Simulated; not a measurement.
# AlLiH₂+ (doublet): correlated methods under varied settings

What do other methods and options give for AlLiH₂+ (doublet) at this geometry, and how long do they take?

Computed with an electronic-structure code, Gaussian basis. Level: the settings change from run to run.

17 further runs of the same task are left out: 8 for a known fault of the program, 3 that didn't finish, 6 set aside as unsound or not needed. Runs told in other sessions of the task aren't counted.

## Step 1: What is computed

The geometry is a PBE0/def2-TZVP stationary point (not a proven minimum) of the parent state, kept for this charge and spin.

4 atoms, charge 1, spin multiplicity 2.

Atoms are counted from 1 here; the program's logs count them from 0.

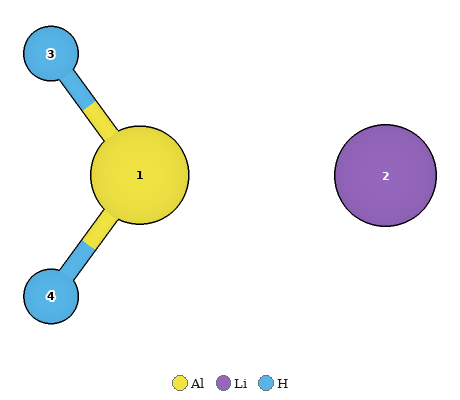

The geometry (aluminium yellow, lithium purple, hydrogen blue); atoms are numbered from 1 in the order of the file.

Geometry (Å):

```xyz
4

Al    0.0000    0.0000    0.4562
Li    0.0000    0.0000   -2.1826
H     0.0000    1.3079    1.4086
H     0.0000   -1.3079    1.4086
```

## Step 2: MP2 on ROHF/cc-pVDZ

in.yaml

```yaml
crystal:
  periodic: [false, false, false]
  atoms:
    - {symbol: Al, position_ang: [0.000000, 0.000000, 0.456228]}
    - {symbol: Li, position_ang: [0.000000, 0.000000, -2.182594]}
    - {symbol: H, position_ang: [0.000000, 1.307862, 1.408637]}
    - {symbol: H, position_ang: [0.000000, -1.307862, 1.408637]}
basis:
  gaussian: {orbitals: cc-pVDZ}
total_charge: 1
magnetization: {spin_polarized: false, initial_magnetization: 1}
correlation: {method: mp2, electrons: outside_noble_gas}
```

On the command line:

```console
$ dft run in.yaml --threads 1 --pin off --events-out ev --progress --plain --max-ram 2393MiB
```

The program printed:

```text
Functional definition: HF
  name "HF"
  cite "Fock, Z. Phys. 61, 126 (1930) doi:10.1007/BF01340294"
  parent pbe
  exchange = exact_x
  correlation = 0
396 factors; integrals over basis functions are off by at most 1.1e-3 eV
mean field evaluation 1: about -6809.2568 eV, gradient 8.3e0 eV
mean field evaluation 2: about -6809.2615 eV, gradient 8.3e0 eV
mean field evaluation 4: about -6810.1063 eV, gradient 7.8e-1 eV
mean field evaluation 8: about -6810.1198 eV, gradient 8.5e-4 eV
mean field -6810.11977186 eV, -250.2672855509 hartree, gradient 7.1e-6 eV, S^2 0.750000; 0 other end points of the search recorded, 0 dependent functions left out
mean field evaluation 16: about -6810.1509 eV, gradient 2.1e-1 eV
6 core orbitals not correlated: weight in the atoms' cores, before any rotation towards them, 1.000 or more for the frozen orbitals, at most 0.000 for the correlated occupied ones
reference -6810.11977186 eV, -250.2672855509 hartree; 3, 2 occupied and 33, 34 virtual orbitals, 396 factors
second order -1.54849473 eV of doubles, -0.01512704 eV of singles
Total energy: -6811.68339363 eV, -250.3247475912 hartree
```

Run time: 0.36 s. Hardware: 1 thread of Intel Xeon at 2.60GHz, shared host.

## Step 3: CASSCF(1,7)/def2-SVP

Edit in.yaml of step 2 so:

```diff
@@ -8,5 +8,7 @@
 basis:
-  gaussian: {orbitals: cc-pVDZ}
+  gaussian: {orbitals: def2-SVP}
 total_charge: 1
 magnetization: {spin_polarized: false, initial_magnetization: 1}
-correlation: {method: mp2, electrons: outside_noble_gas}
+correlation: {active_space: {window: {electrons: 1, orbitals: 7}}}
+accuracy: high
+output: {forces: true}
```

The command is unchanged.

The program printed (excerpt; [...] marks lines left out):

```text
Functional definition: HF
  name "HF"
  cite "Fock, Z. Phys. 61, 126 (1930) doi:10.1007/BF01340294"
  parent pbe
[...]
772 factors; integrals over basis functions are off by at most 3.8e-9 eV
[...]
mean field -6807.70535184 eV, -250.1785572516 hartree, gradient 9.8e-9 eV, S^2 0.750000; 0 other end points of the search recorded, 0 dependent functions left out
reference -6807.70535184 eV, -250.1785572516 hartree; 9, 8 occupied and 28, 29 virtual orbitals, 772 factors
state -6807.70535184 eV, -250.1785572516 hartree
[...]
Total energy: -6807.70535184 eV, -250.1785572516 hartree
Atom 0 at     0.000000     0.000000     0.456228 Å, force     0.000000    -0.000000     3.024966 eV/Å
Atom 1 at     0.000000     0.000000    -2.182594 Å, force     0.000000     0.000000    -0.981092 eV/Å
Atom 2 at     0.000000     1.307862     1.408637 Å, force    -0.000000    -0.037609    -1.021937 eV/Å
Atom 3 at     0.000000    -1.307862     1.408637 Å, force    -0.000000     0.037609    -1.021937 eV/Å
Dipole moment:    -0.000000    -0.000000    -2.053797 e Å
```

Wall time 0.9 s (1 thread of Intel Xeon at 2.60GHz, shared host).

From the report: 7 determinants; active occupations 1.00, 0.00, 0.00, 0.00, 0.00, 0.00, 0.00. With so small a space the active step adds no correlation: the energy is the mean field's.

## Step 4: CCSDT on UHF/6-31G*

in.yaml

```yaml
crystal:
  periodic: [false, false, false]
  atoms:
    - {symbol: Al, position_ang: [0.000000, 0.000000, 0.456228]}
    - {symbol: Li, position_ang: [0.000000, 0.000000, -2.182594]}
    - {symbol: H, position_ang: [0.000000, 1.307862, 1.408637]}
    - {symbol: H, position_ang: [0.000000, -1.307862, 1.408637]}
basis:
  gaussian: {orbitals: "6-31G*"}
total_charge: 1
magnetization: {spin_polarized: true, initial_magnetization: 1}
hamiltonian: {pseudopotentials: {relativity: scalar}}
correlation: {method: ccsdt, electrons: valence}
output: {forces: true}
```

Same command.

The program printed (excerpt; [...] marks lines left out):

```text
Functional definition: HF
  name "HF"
  cite "Fock, Z. Phys. 61, 126 (1930) doi:10.1007/BF01340294"
  parent pbe
[...]
672 factors; integrals over basis functions are off by at most 1.8e-7 eV
[...]
mean field -6820.48777626 eV, -250.6483026848 hartree, gradient 1.9e-6 eV, S^2 0.756631; 1 other end points of the search recorded, 0 dependent functions left out
determinant -6820.48777626 eV, -250.6483026848 hartree, with singles and doubles -6822.13755163 eV, -250.7089308115 hartree
determinant -6817.86312749 eV, -250.5518486216 hartree, with singles and doubles -6819.91109200 eV, -250.6271099292 hartree
5 core orbitals not correlated: weight in the atoms' cores, before any rotation towards them, 1.000 or more for the frozen orbitals, at most 0.000 for the correlated occupied ones
reference -6820.48777626 eV, -250.6483026848 hartree; 4, 3 occupied and 29, 30 virtual orbitals, 672 factors
second order -1.17403155 eV of doubles, -0.00000000 eV of singles
cycle   1  -1.47429830 eV  change   -3.0e-1 eV  update   5.6e-2
[...]
cycle  16  -1.70597306 eV  change    2.6e-7 eV  update   2.2e-7
[...]
Total energy: -6822.19374932 eV, -250.7109960384 hartree
Relativity: scalar
Atom 0 at     0.000000     0.000000     0.456228 Å, force    -0.000000    -0.000000     2.312440 eV/Å
Atom 1 at     0.000000     0.000000    -2.182594 Å, force    -0.000000     0.000000    -0.954440 eV/Å
Atom 2 at     0.000000     1.307862     1.408637 Å, force    -0.000000     0.244658    -0.679000 eV/Å
Atom 3 at     0.000000    -1.307862     1.408637 Å, force     0.000000    -0.244658    -0.679000 eV/Å
Dipole moment:     0.000000     0.000000    -1.893634 e Å
```

Run time: 19 s. Hardware: 1 thread of Intel Xeon at 2.60GHz, shared host; peak memory 0.37 GiB.

From the report: ⟨S²⟩ of the determinant 0.757 (pure doublet: 0.75); correlation -1.7060 eV; T1 0.020; largest double amplitude 0.03.

## Step 5: CCSDT(Q)/B on UHF/cc-pVDZ

Edit in.yaml of step 4 so:

```diff
@@ -8,7 +8,7 @@
 basis:
-  gaussian: {orbitals: "6-31G*"}
+  gaussian: {orbitals: cc-pVDZ}
 total_charge: 1
 magnetization: {spin_polarized: true, initial_magnetization: 1}
-hamiltonian: {pseudopotentials: {relativity: scalar}}
-correlation: {method: ccsdt, electrons: valence}
+correlation: {method: ccsdt_q_b, electrons: outside_noble_gas}
+accuracy: high
 output: {forces: true}
```

Same command.

The program printed (excerpt; [...] marks lines left out):

```text
Functional definition: HF
  name "HF"
  cite "Fock, Z. Phys. 61, 126 (1930) doi:10.1007/BF01340294"
  parent pbe
[...]
885 factors; integrals over basis functions are off by at most 3.6e-9 eV
[...]
mean field -6810.15254815 eV, -250.2684900572 hartree, gradient 2.8e-8 eV, S^2 0.757325; 1 other end points of the search recorded, 0 dependent functions left out
determinant -6810.15254815 eV, -250.2684900572 hartree, with singles and doubles -6812.24957189 eV, -250.3455542582 hartree
determinant -6807.59128148 eV, -250.1743652433 hartree, with singles and doubles -6809.90660607 eV, -250.2594518526 hartree
6 core orbitals not correlated: weight in the atoms' cores, before any rotation towards them, 1.000 or more for the frozen orbitals, at most 0.000 for the correlated occupied ones
reference -6810.15254815 eV, -250.2684900572 hartree; 3, 2 occupied and 33, 34 virtual orbitals, 885 factors
second order -1.53881703 eV of doubles, -0.00000000 eV of singles
cycle   1  -1.90967238 eV  change   -3.7e-1 eV  update   5.5e-2
[...]
cycle  26  -2.14367159 eV  change   5.5e-11 eV  update  4.3e-10
perturbative correction -0.00044452 eV, -0.0000163357 hartree
[...]
Total energy: -6812.29666425 eV, -250.3472848708 hartree
Atom 0 at     0.000000     0.000000     0.456228 Å, force    -0.000000     0.000000     2.475998 eV/Å
Atom 1 at     0.000000     0.000000    -2.182594 Å, force    -0.000000    -0.000000    -0.960631 eV/Å
Atom 2 at     0.000000     1.307862     1.408637 Å, force     0.000000     0.168015    -0.757684 eV/Å
Atom 3 at     0.000000    -1.307862     1.408637 Å, force    -0.000000    -0.168015    -0.757684 eV/Å
Dipole moment:     0.000000    -0.000000    -1.924404 e Å
```

Run time: 42 s. Hardware: 1 thread of Intel Xeon at 2.60GHz, shared host; peak memory 0.92 GiB.

From the report: ⟨S²⟩ of the determinant 0.757 (pure doublet: 0.75); correlation -2.1441 eV; T1 0.020; largest double amplitude 0.03.

## Step 6: The runs in one table

Where basis and cores are those of an earlier FCI/cc-pVDZ run (-6812.2966 eV), and the records show the same count of frozen orbitals and kind of state, the miss against it is given; a blank cell means that this couldn't be shown.

```
                               level         correlated  functions  energy (eV)  from FCI (meV)    time
                 MP2 on ROHF/cc-pVDZ  outside noble gas         42   -6811.6834           613.2  0.36 s
                CASSCF(1,7)/def2-SVP                            37   -6807.7054                   0.9 s
CCSDT on UHF/6-31G* (relativity set)            valence         38   -6822.1937                    19 s
           CCSDT(Q)/B on UHF/cc-pVDZ  outside noble gas         42   -6812.2967            -0.1    42 s
```

## Step 7: Outcome

```
quantity                            value
    runs                                4
quickest      MP2 on ROHF/cc-pVDZ, 0.36 s
 slowest  CCSDT(Q)/B on UHF/cc-pVDZ, 42 s
```

**Reading.** Total energies in different bases, with other cores or another treatment of relativity can't be set against each other. CCSDT(Q)/B on UHF/cc-pVDZ took 115 times as long as MP2 on ROHF/cc-pVDZ; the jobs differ in more than the method. Among the correlated runs with a miss given, it spans -0 to +613 meV.
